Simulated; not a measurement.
# V_O in SnO2 (P4_2/mnm): charge-transition levels and formation energies

Charge states of V_O in SnO2 (P4_2/mnm), set against the band edges. Model: a cell of 72 host atoms with 1 O taken out.

Method: place-levels on r2SCAN runs: charge-transition levels and formation energies with image-charge correction and potential alignment at the atomic sites; PAW set soft_1.

## 1. The starting structure

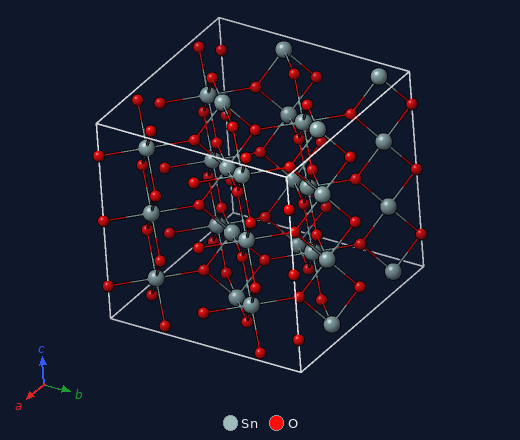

The cell as given, from a free direction (tin teal, oxygen red). Bonds to atoms that aren't drawn are left out. Some periodic images of atoms are drawn too.

The cell holds 71 atoms: 24 Sn and 47 O. Cell: a = 9.373 Å, b = 9.373 Å, c = 9.458 Å, α = 90.0°, β = 90.0°, γ = 90.0°. It derives from SnO2 (space group P4_2/mnm). Nearest the centre at fractional (0.403, 0.597, 0.500): Sn25 at 2.03 Å, Sn61 at 2.03 Å, Sn67 at 2.03 Å, O44 at 2.57 Å, O70 at 2.87 Å, O64 at 2.87 Å, O18 at 2.87 Å, O12 at 2.87 Å.

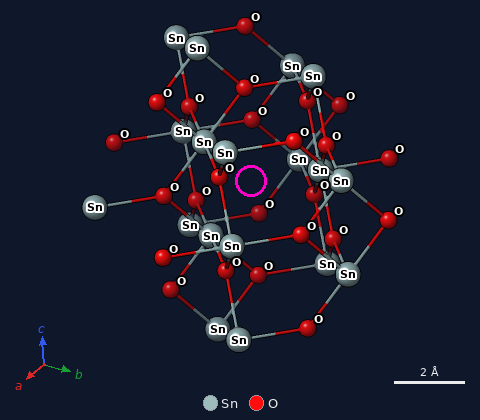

The atoms within 5 Å of the centre. A ring marks the centre wherever it is empty.

Known beforehand: the electronic dielectric constant, (4.60, 4.60, 4.91), and the static one, (13.48, 13.48, 10.42), from a response run on this crystal (DFPT, PBEsol) at that run's own cell.

The relaxed host is scaled by −1.5 % along all axes; the dielectric constants are those of the unstrained host.

The cell's shortest repeat is 9.4 Å.

## 2. Charge states

Levels follow from differences of total energies between charge states, each relaxed by itself.

Random displacements of about 0.05 Å break the site symmetry at the start, so that the relaxation can reach a distorted minimum if there is one. Forces are taken at one point at (¼, ¼, ¼). The cell holds 1 electron more than the neutral one, with a uniform background that keeps it neutral on the whole. The electron count is odd, so at least one spin is unpaired; this run locks the moment at 1 μB.

The sampling was tested on the host first: at the k-points planned (1x1x1 shifted 0.25 0.25 0.25) its energy lies 0.000 eV an atom from the dense-mesh value, under the bound of 0.02 eV set for this test; that bounds the host's error, not the defect's.

One of the inputs; charge, spin and start change from state to state.

qm1_M1.relax/input.yaml reads:

```yaml
crystal:
  lattice:
    - [9.37277053, 0.0, 0.0]
    - [0.0, 9.37277053, 0.0]
    - [0.0, 0.0, 9.45801373]
  atoms:
    - { symbol: Sn, position: [0.25, 0.25, 0.16666667] }
    - { symbol: Sn, position: [0.0, 0.0, 0.0] }
[... 4 atom lines left out ...]
    - { symbol: Sn, position: [0.25, 0.25, 0.5] }
[... 1 atom line left out ...]
    - { symbol: O, position: [0.09702862, 0.40297138, 0.5] }
[... 2 atom lines left out ...]
    - { symbol: O, position: [0.34702862, 0.34702862, 0.33333333] }
[... 5 atom lines left out ...]
    - { symbol: O, position: [0.34702862, 0.34702862, 0.66666667] }
    - { symbol: Sn, position: [0.25, 0.75, 0.16666667] }
[... 2 atom lines left out ...]
    - { symbol: O, position: [0.40297138, 0.59702862, 0.16666667] }
[... 2 atom lines left out ...]
    - { symbol: Sn, position: [0.25, 0.75, 0.5] }
[... 2 atom lines left out ...]
    - { symbol: O, position: [0.15297138, 0.65297138, 0.33333333] }
    - { symbol: O, position: [0.34702862, 0.84702862, 0.33333333] }
    - { symbol: Sn, position: [0.25, 0.75, 0.83333333] }
[... 2 atom lines left out ...]
    - { symbol: O, position: [0.40297138, 0.59702862, 0.83333333] }
    - { symbol: O, position: [0.15297138, 0.65297138, 0.66666667] }
    - { symbol: O, position: [0.34702862, 0.84702862, 0.66666667] }
[... 8 atom lines left out ...]
    - { symbol: O, position: [0.59702862, 0.40297138, 0.5] }
[... 15 atom lines left out ...]
    - { symbol: Sn, position: [0.75, 0.75, 0.5] }
    - { symbol: Sn, position: [0.5, 0.5, 0.33333333] }
    - { symbol: O, position: [0.59702862, 0.90297138, 0.5] }
[... 1 atom line left out ...]
    - { symbol: O, position: [0.65297138, 0.65297138, 0.33333333] }
[... 2 atom lines left out ...]
    - { symbol: Sn, position: [0.5, 0.5, 0.66666667] }
[... 2 atom lines left out ...]
    - { symbol: O, position: [0.65297138, 0.65297138, 0.66666667] }
    - { symbol: O, position: [0.84702862, 0.84702862, 0.66666667] }
  host:
    repeats: [2, 2, 3]
    atoms:
      - { symbol: Sn, position: [0.5, 0.5, 0.5] }
      - { symbol: Sn, position: [0.0, 0.0, 0.0] }
      - { symbol: O, position: [0.19405723, 0.80594277, 0.5] }
      - { symbol: O, position: [0.80594277, 0.19405723, 0.5] }
      - { symbol: O, position: [0.30594277, 0.30594277, 0.0] }
      - { symbol: O, position: [0.69405723, 0.69405723, 0.0] }
total_charge: -1
basis:
  ecutwfc: 500
  xc_grid: 2
hamiltonian:
  xc: r2scan
  pseudopotentials: { kind: paw, paw: { folder: soft_1 } }
kpoints:
  mp_grid: { grid: [1, 1, 1], shift: [0.25, 0.25, 0.25] }
magnetization:
  spin_polarized: true
  initial_magnetization: 1
  spin_locking: { lock_magnetization: hard }
scf:
  occupations: { method: fixed }
  max_iter: 60
output:
  forces: true
  charged_corrections:
    epsilon: [4.6, 4.6, 4.91]
    static_epsilon: [13.48, 13.48, 10.42]
    defect_position: [0.402971, 0.597029, 0.5]
relax:
  f_tol: 0.02
  max_steps: 80
  random_displacement: { amplitude: 0.05, seed: 7129 }
checkpoint:
  write: "../qm1_M1.relax.run"
  compress: false
  write_wavefunctions: true
  write_every: 100000
```

Launch:

```sh
dft run input.yaml --threads 8 --pin off --max-ram 15073MiB --backend cpu --events-out ev --progress --plain --runs-dir out
```

Defect states can disperse in a cell of this size, so the energy is taken again at a 2×2×2 shifted mesh, on the relaxed structure.

The run of this state that the levels use, under r2SCAN:

qm1_M1.point/input.yaml reads:

```yaml
crystal:
  checkpoint: "../qm1_M1.relax.run"
  host: checkpoint
total_charge: -1
basis:
  ecutwfc: 500
  xc_grid: 2
hamiltonian:
  xc: r2scan
  pseudopotentials: { kind: paw, paw: { folder: soft_1 } }
kpoints:
  mp_grid: { grid: [2, 2, 2], shift: [0.5, 0.5, 0.5] }
magnetization:
  spin_polarized: true
  initial_magnetization: 1
  spin_locking: { lock_magnetization: hard }
scf:
  occupations: { method: fermi_dirac, width: 0.01 }
  max_iter: 60
output:
  forces: true
  eigenvalues: true
  charged_corrections:
    epsilon: [4.6, 4.6, 4.91]
    static_epsilon: [13.48, 13.48, 10.42]
    defect_position: [0.402971, 0.597029, 0.5]
  eigenstates: { localisation: true }
  populations: true
  efg: {}
checkpoint:
  read: "../qm1_M1.relax.run"
  write: "../qm1_M1.point.run"
  compress: false
  write_wavefunctions: false
  write_every: 100000
```

Relaxations under r2SCAN at one point at (¼, ¼, ¼); times on 8 threads of Arm Neoverse V2, shared host:

| charge | moment (μB) | occupations | outcome | steps | largest displacement against the far atoms (Å) | time |
| --- | --- | --- | --- | --- | --- | --- |
| −1 | 1 | fixed | converged | 7 | 0.21 | 3.5 min |
| 0 | 0 | fixed | converged | 6 | 0.17 | 86 s |
| +1 | 1 | fixed | converged | 4 | 0.10 | 2.4 min |
| +2 | 0 | fixed | converged | 6 | 0.20 | 83 s |

Single points under r2SCAN at a 2×2×2 shifted mesh; times on 8 threads of Arm Neoverse V2, shared host:

| charge | moment (μB) | occupations | outcome | time |
| --- | --- | --- | --- | --- |
| −1 | 1 | fermi-dirac | converged | 3.6 min |
| 0 | 0 | fermi-dirac | converged | 78 s |
| +1 | 1 | fermi-dirac | converged | 2.8 min |
| +2 | 0 | fermi-dirac | converged | 77 s |

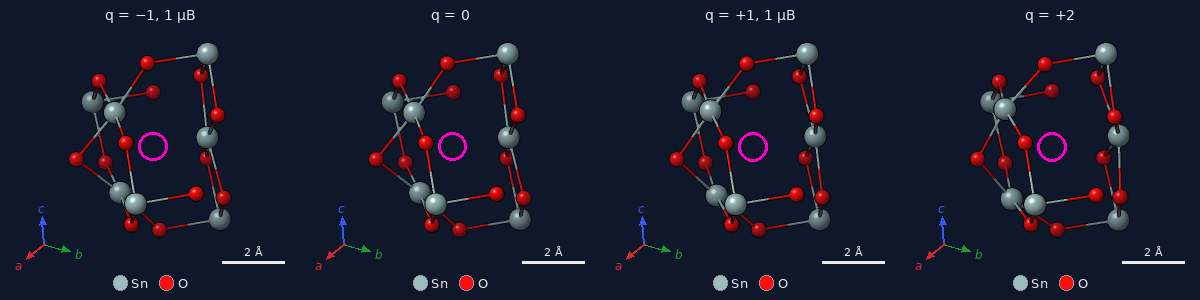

The structures near the centre after relaxation with r2SCAN, by charge. A ring marks the centre wherever it is empty.

Distances (Å) from the ideal centre to the nearest atoms after relaxation with r2SCAN:

| charge | moment (μB) | 1. | 2. | 3. | 4. | 5. | 6. |
| --- | --- | --- | --- | --- | --- | --- | --- |
| −1 | 1 | Sn 1.82 | Sn 1.92 | Sn 1.94 | O 2.56 | O 2.84 | O 2.85 |
| 0 | 0 | Sn 1.87 | Sn 1.94 | Sn 1.95 | O 2.56 | O 2.84 | O 2.84 |
| +1 | 1 | Sn 2.07 | Sn 2.07 | Sn 2.08 | O 2.53 | O 2.79 | O 2.79 |
| +2 | 0 | Sn 2.22 | Sn 2.22 | Sn 2.23 | O 2.45 | O 2.74 | O 2.74 |

## 3. Placing the levels, r2SCAN

A charged cell interacts with its images and the background, and its potential has another zero than the host's. place-levels removes the first by a point-charge model, screened by the static dielectric constant since the ions have relaxed around the charge, and the second by comparing potentials at atoms far from the defect.

The host is a run of the defect-free crystal in the same cutoffs, grids and k-points, so that basis and sampling errors cancel in part in the differences. The host is run in a cell of 6 atoms on a matching mesh. Its band edges are searched through the zone by a band path, so the gap is smaller than, or equal to, that on the mesh. Chemical potentials are energies per atom of O (O2 molecule), run with the same functional and cutoff.

levels.point.yaml reads:

```yaml
host:
  run: host.point.run
states: [qm1_M1.point.run, q0.point.run, qp1_M1.point.run, qp2.point.run]
geometry_from:
  qm1_M1.point.run: qm1_M1.relax.run
  q0.point.run: q0.relax.run
  qp1_M1.point.run: qp1_M1.relax.run
  qp2.point.run: qp2.relax.run
  host.point.run: host.relax.run
chemical_potentials:
  O:
    energy: -565.989614
    dataset: <sha256 of the dataset>
epsilon: [4.6, 4.6, 4.91]
static_epsilon: [13.48, 13.48, 10.42]
vertical:
  - { from: qm1_M1.point.run, to: qm1_M1.point_neutral.run }
  - { from: qp1_M1.point.run, to: qp1_M1.point_neutral.run }
  - { from: qp2.point.run, to: qp2.point_neutral.run }
```

Launch:

```sh
dft place-levels levels.point.yaml -- --threads 8 --pin off --max-ram 15073MiB
```

Numbers of over 12 decimals in the logs are rounded to 6 here.

What it wrote:

```text
[... repeated set-up lines and file paths are left out, and long positions are rounded to six places ...]
(+2/+1) 1.415 eV above the valence edge, 0.921 eV under the conduction edge
(+1/0) 1.492 eV above the valence edge, 0.844 eV under the conduction edge
(0/-1) 2.362 eV above the valence edge (+3.552 eV without the band-filling correction), in the conduction band
formation energy of charge +2: +1.590 eV with the Fermi level at the valence edge
formation energy of charge +1: +3.005 eV with the Fermi level at the valence edge
formation energy of charge 0: +4.497 eV with the Fermi level at the valence edge
formation energy of charge -1: +6.859 eV with the Fermi level at the valence edge
vertical -1 to 0: no energy, since no alignment is typed
  the change from vertical[0].from (qm1_M1.point.run) to vertical[0].to (qm1_M1.point_neutral.run): by its potential at epsilon [4.6, 4.6, 4.91] it stands at 0.414 0.586 0.495, with an rms radius of about 5.9 Å (3.3 3.3 3.6 Å across the planes of the cell's [...]
vertical +1 to 0: no energy, since no alignment is typed
  the change from vertical[1].from (qp1_M1.point.run) to vertical[1].to (qp1_M1.point_neutral.run): by its potential at epsilon [4.6, 4.6, 4.91] it stands at 0.413 0.586 0.500, with an rms radius of about 2.6 Å (1.5 1.5 1.6 Å across the planes of the cell's [...]
vertical +2 to 0: no energy, since no alignment is typed
  the change from vertical[2].from (qp2.point.run) to vertical[2].to (qp2.point_neutral.run): by its potential at epsilon [4.6, 4.6, 4.91] it stands at 0.417 0.583 0.500, with an rms radius of about 3.4 Å (1.9 1.9 2.0 Å across the planes of the cell's [...]
  edges by r2scan, gap 2.336 eV; the host is sampled to repeats of 26.51 Å
  the defect's cells are sampled to repeats of 26.51 Å, like sampling
  charge +2: -171681.2452 eV with its correction of +0.430 eV, at epsilon [13.48, 13.48, 10.42], aligned at sites: -0.1338 eV, mean over 39 atomic sites at or beyond 4.69 Å from the host's site at [0.4025, 0.5975, 0.5000] by the defect at [0.4030, 0.5970, [...]
  charge +1: -171670.2086 eV with its correction of +0.064 eV, at epsilon [13.48, 13.48, 10.42], aligned at sites: -0.1103 eV, mean over 39 atomic sites at or beyond 4.69 Å from the host's site at [0.4025, 0.5975, 0.5000] by the defect at [0.4030, 0.5970, [...]
  charge 0: +0.000 eV for its dipole among its images, +0.000 omitted
  charge -1: -171645.9208 eV with its correction of +0.183 eV, at epsilon [13.48, 13.48, 10.42], aligned at sites: -0.0085 eV, mean over 39 atomic sites at or beyond 4.69 Å from the host's site at [0.4025, 0.5975, 0.5000] by the defect at [0.4030, 0.5970, [...]
  of states[3] (qp2.point.run): it parts from the run at its places by a charge that spreads by about 2 Å along one vector (1.6 Å or more is wide), by its potential at epsilon [4.6, 4.6, 4.91], taken for that of held ions (one typed too small widens it), [...]
  of states[2] (qp1_M1.point.run): its displacements don't fall off away from the defect: farther atoms stand 0.017 Å off the host's places. [...]
  of states[1] (q0.point.run): its displacements don't fall off away from the defect: farther atoms stand 0.025 Å off the host's places. [...]
  of states[0] (qm1_M1.point.run): it parts from the run at its places by a charge that spreads by about 3.6 Å along one vector (1.6 Å or more is wide), by its potential at epsilon [4.6, 4.6, 4.91], taken for that of held ions (one typed too small widens it), [...]
  of vertical[0].from (qm1_M1.point.run): its displacements don't fall off away from the defect: farther atoms stand 0.03 Å off the host's places. [...]
  of vertical[0].to (qm1_M1.point_neutral.run): its displacements don't fall off away from the defect: farther atoms stand 0.03 Å off the host's places. [...]
  of vertical[1].from (qp1_M1.point.run): its displacements don't fall off away from the defect: farther atoms stand 0.017 Å off the host's places. [...]
  of vertical[1].to (qp1_M1.point_neutral.run): its displacements don't fall off away from the defect: farther atoms stand 0.017 Å off the host's places. [...]
  of vertical[2].from (qp2.point.run): its displacements don't fall off away from the defect: farther atoms stand 0.048 Å off the host's places. [...]
  of vertical[2].to (qp2.point_neutral.run): its displacements don't fall off away from the defect: farther atoms stand 0.048 Å off the host's places. [...]
```

Wall time 0.4 s (8 threads of Arm Neoverse V2, shared host).

Levels between the charges placed, in eV above the valence top:

|  | gap (eV) | (+2/+1) | (+1/0) | (0/−1) |
| --- | --- | --- | --- | --- |
| r2SCAN | 2.34 | 1.41 | 1.49 | 2.36 |

Corrections by state:

| charge | moment (μB) | image terms and alignment (eV) | band filling (eV) | ε used | over the lowest of its charge, as the program ranks them, band filling apart (eV) |
| --- | --- | --- | --- | --- | --- |
| +2 | 0.0 | 0.430 | - | principal values (10.42, 13.48, 13.48) | 0.000 |
| +1 | 1.0 | 0.064 | - | principal values (10.42, 13.48, 13.48) | 0.000 |
| 0 | 0.0 | 0.000 | - | - | 0.000 |
| −1 | 1.0 | 0.183 | -1.190 | principal values (10.42, 13.48, 13.48) | 0.000 |

The charged structures listed were also run neutral, and place-levels reads from each pair, by the potential or the spins, how wide the charge is by which they differ; that can be the carrier of either run.

| charge | rms radius (Å) | spread where it is widest against the cell (Å) | wide from (Å) | reading |
| --- | --- | --- | --- | --- |
| +2 | 3.4 | 2.02 | 1.64 | wide |
| +1 | 2.6 | 1.59 | 1.64 | narrow |
| −1 | 5.9 | 3.61 | 1.64 | wide |

The neutral runs of these pairs need not share the spin of the lowest neutral state, and very wide values only mean spread over the cell.

From the program's caveats on the states, each cut to its opening words:

- charge +2: it parts from the run at its places by a charge that spreads by about 2 Å along one vector (1.6 Å or more is wide), by its potential at epsilon [4.6, 4.6, [...]
- charge +2: its displacements don't fall off away from the defect: farther atoms stand 0.048 Å off the host's places
- charge +1 (1 μB): its displacements don't fall off away from the defect: farther atoms stand 0.017 Å off the host's places
- charge +1 (1 μB), −1 (1 μB): flagged: stability check not made
- charge 0: its displacements don't fall off away from the defect: farther atoms stand 0.025 Å off the host's places
- charge −1 (1 μB): it parts from the run at its places by a charge that spreads by about 3.6 Å along one vector (1.6 Å or more is wide), by its potential at epsilon [4.6, 4.6, [...]
- charge −1 (1 μB): a band-filling correction moves a carrier to the host's band edge, which changes its energy by -1.190 eV
- charge −1 (1 μB): its alignment with the host at atomic sites is doubtful: the mean over the far sites moves by -0.0547 eV from their farther parts to their nearer, more than [...]
- charge −1 (1 μB): its displacements don't fall off away from the defect: farther atoms stand 0.03 Å off the host's places
- charge −1 (1 μB): its moments are held at its close (magnetization.spin_locking), by a field of 0.036 eV a Bohr magneton, and its energy and levels are of the state that this [...]

The host's formation energy from the elements is -1.850 eV per atom at this strain; it sets how far the chemical potentials can move.

Limit set by the element alone; other compounds of these elements are not counted. Chemical potentials from the elements' reference states: O 0.00 eV, Sn -5.55 eV. Formation energy by charge state (O-rich; gap 2.34 eV):

| charge | at valence top (eV) | at conduction bottom (eV) | correction included (eV) |
| --- | --- | --- | --- |
| +2 | 1.59 | 6.26 | 0.43 |
| +1 | 3.00 | 5.34 | 0.06 |
| 0 | 4.50 | 4.50 | 0.00 |
| −1 | 6.86 | 4.52 | -1.01 |

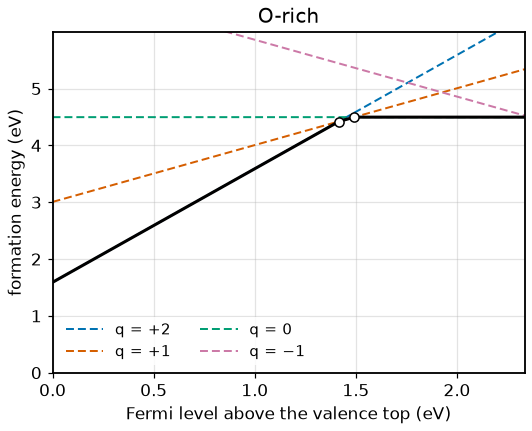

Formation energy against Fermi level; the thick line follows the lowest charge state and circles mark the transition levels.

Limit set by the element alone; other compounds of these elements are not counted. Chemical potentials from the elements' reference states: Sn 0.00 eV, O -2.77 eV. Formation energies (Sn-rich), with the Fermi level at the valence top and at the conduction bottom (gap 2.34 eV):

| charge | at valence top (eV) | at conduction bottom (eV) | correction included (eV) |
| --- | --- | --- | --- |
| +2 | -1.19 | 3.49 | 0.43 |
| +1 | 0.23 | 2.57 | 0.06 |
| 0 | 1.72 | 1.72 | 0.00 |
| −1 | 4.08 | 1.75 | -1.01 |

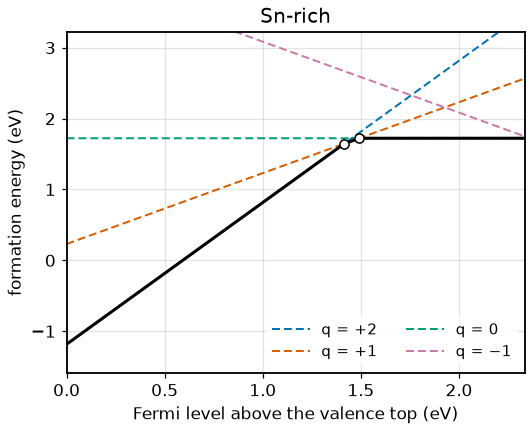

Formation energy against Fermi level; the thick line follows the lowest charge state and circles mark the transition levels.

## 4. The same at the relaxations' own k-points

The relaxations' own energies give the levels at their sampling, for comparison.

levels.relax_mesh.yaml reads:

```yaml
host:
  run: host.relax.run
states: [qm1_M1.relax.run, q0.relax.run, qp1_M1.relax.run, qp2.relax.run]
chemical_potentials:
  O:
    energy: -565.989614
    dataset: <sha256 of the dataset>
```

Launch:

```sh
dft place-levels levels.relax_mesh.yaml -- --threads 8 --pin off --max-ram 15073MiB
```

What it wrote:

```text
(+2/+1) 1.418 eV above the valence edge, 0.918 eV under the conduction edge
(+1/0) 1.492 eV above the valence edge, 0.843 eV under the conduction edge
[...]
formation energy of charge +2: +1.596 eV with the Fermi level at the valence edge
formation energy of charge +1: +3.013 eV with the Fermi level at the valence edge
formation energy of charge 0: +4.506 eV with the Fermi level at the valence edge
formation energy of charge -1: +6.872 eV with the Fermi level at the valence edge
  edges by r2scan, gap 2.336 eV; the host is sampled to repeats of 13.26 Å
[... the lines on each state left out ...]
```

Run time: 0.12 s. Hardware: 8 threads.

Levels between neighbouring charges, in eV above the valence top:

|  | gap (eV) | (+2/+1) | (+1/0) | (0/−1) |
| --- | --- | --- | --- | --- |
| one point at (¼, ¼, ¼) | 2.34 | 1.42 | 1.49 | 2.37 |
| a 2×2×2 shifted mesh | 2.34 | 1.41 | 1.49 | 2.36 |

Going from one point at (¼, ¼, ¼) to a 2×2×2 shifted mesh moves the levels that carry no band-filling term by up to 0.00 eV and formation energies against the elements by up to 0.01 eV; band-filling terms, which differ between samplings, are in these energies.

## 5. Results

| Quantity | Value |
| --- | --- |
| gap of the host | 2.34 eV (r2SCAN) |
| level (plus 2/plus 1) | 1.41 eV above the valence top |
| level (plus 1/0) | 1.49 eV above the valence top |
| level (0/minus 1) | 2.36 eV above the valence top, past the conduction bottom (3.55 eV above the valence top without the band-filling term) |
| lowest of the charges placed, just above the valence top (0.02 eV) | +2 |
| lowest of the charges placed, just below the conduction bottom (0.02 eV) | 0 |
| lowest formation energy at mid-gap of the charges run, O-rich | 3.93 eV |
| lowest formation energy at mid-gap of the charges run, Sn-rich | 1.15 eV |

What this shows: Of the charges placed (−1, 0, +1 and +2), the lowest changes at 1.41 eV (+2/+1) and 1.49 eV (+1/0) above the valence top, in a gap of 2.34 eV. Charges above +2 were not placed, so these runs say nothing of levels that involve them. States placed: +2 at 0 μB; +1 at 1 μB; 0 at 0 μB; −1 at 1 μB. Other spin states or structures, where not listed, weren't placed. The program finds carriers beyond a band edge of the host and adds a band-filling term at charge −1 (-1.19 eV); steps to such a charge show no bound level, and a defect level inside a band would be read the same way. Going from one point at (¼, ¼, ¼) to a 2×2×2 shifted mesh moves the levels that carry no band-filling term by up to 0.00 eV and formation energies against the elements by up to 0.01 eV; band-filling terms, which differ between samplings, are in these energies. The program doubts the alignment of potentials for at least one state, a sign that the cell is small. Keep in mind: r2SCAN makes the gap too small and tends to spread out bound carriers; where a gas molecule sets a chemical potential or the host's formation energy, its binding is uncorrected; spin–orbit coupling, which can matter with heavy atoms, is left out; force components of up to 0.12 eV/Å remain in a run at the final settings.

[Logs are printed without paths, hosts, clocks, repeated set-up lines and the standing remarks that a program may print on its own settings, such as how far it seeks lower states.]

[Hosts, paths, dates, database ids (printed as entryN), source tags and the programs' standing remarks are cut or masked in the printed files.]

[Where a table of states has a column of steps, it counts the stored structures, which are thinned; the runs took as many ionic steps or more.]

[A defect's name tells the site on which it was built; relaxed atoms can leave that site.]

[For some hosts the program warned that the k-mesh of the response run may be too coarse for force constants and the static dielectric constant; such warnings are not shown here.]
